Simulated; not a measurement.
# SiO₂: n-type power factor against doping

SiO₂ (space group P6₄22, No. 181), a = 5.083 Å and c = 5.562 Å, at 600 K. Bands from Quantum ESPRESSO (PBEsol, 12 × 12 × 8 k-points) were interpolated to a fine mesh. The Boltzmann equation is solved for rigid bands with a constant relaxation time τ.

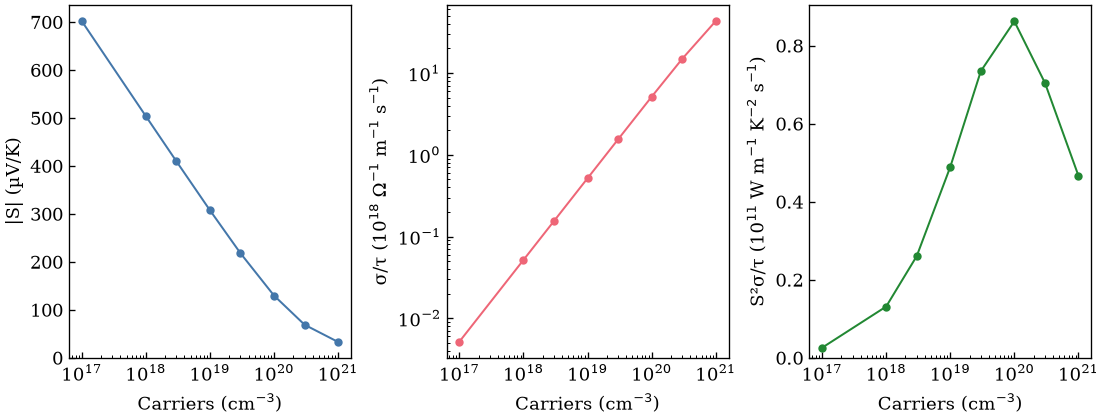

More electrons conduct better but lower |S|; S²σ weighs the two. Of the dopings shown, 10²⁰ cm⁻³ gives the largest S²σ/τ, 8.62 × 10¹⁰ W m⁻¹ K⁻² s⁻¹, with |S| = 130 µV/K. To turn this into a power factor one needs τ, which these bands don't give: with τ = 10 fs it would be 8.6 µW cm⁻¹ K⁻². A crystal with so wide a gap can hardly be doped like this; the curves show what its bands alone would give. SiO₂ normally takes another structure (P3₁21).

Unless a measurement is named, the values are calculated.

Wall times in the study that this comes from, which may hold more runs than are used here (Quantum ESPRESSO's pw.x, PBEsol, SiO2, 9 atoms, cutoff 45 Ry), all on 4 MPI ranks of Arm Neoverse V1, shared host:

| run | k-mesh | dense mesh | runs | wall time |
| --- | --- | --- | --- | --- |
| SCF | 6×6×4 | – | 2 | 23 to 31 s each |
| cell relaxation | 6×6×4 | – | 1 | 2.9 min |
| states at fixed density | 12×12×8 | 12×12×8 | 1 | 79 s |
| bands at fixed density | – | – | 4 | 14 s to 1.8 min each |

Each time is that of one step. Some steps read the files of earlier runs, which need not all be listed here.

[This study's Quantum ESPRESSO runs used version 7.5.]
